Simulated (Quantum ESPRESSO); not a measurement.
# Simulated emission lines of Au

Gold (Au), cubic, space group Fm3̄m (No. 225), a = 4.070 Å. Computed with PBE and spin–orbit coupling in Quantum ESPRESSO (a plane-wave cutoff of 1347 eV and 26 × 26 × 26 k-points). Each emission line was made from the density of states around the emitting atom, broadened by 0.3 eV (Gaussian, full width), by the core hole's lifetime and by 0.05 eV more for each eV of depth, for the lifetime of the hole that is left in the band, without transition matrix elements; energies count from the Fermi level, not from the core level.

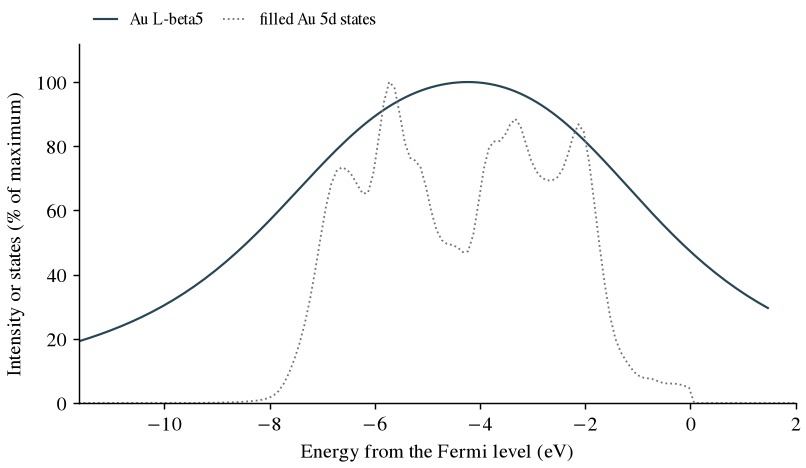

The maximum: Au L-beta5 at −4.3 eV. Each line shows only some of the states around its own atom: Au L-beta5 the d states of Au.

Wall times in the study that this comes from, which may hold more runs than are used here (PBE, spin-orbit, Au, 1 atom, k-mesh 26×26×26, cutoff 1347 eV), all on 4 MPI ranks of AMD EPYC 9R14 (Zen 4), shared host:

| program | run | wall time |
| --- | --- | --- |
| Quantum ESPRESSO's pw.x | SCF | 1.7 min |
| Quantum ESPRESSO's projwfc.x | projections | 2.7 s |

Each time is that of one step. Some steps read the files of earlier runs, which need not all be listed here.

[This study's Quantum ESPRESSO runs used version 7.5.]
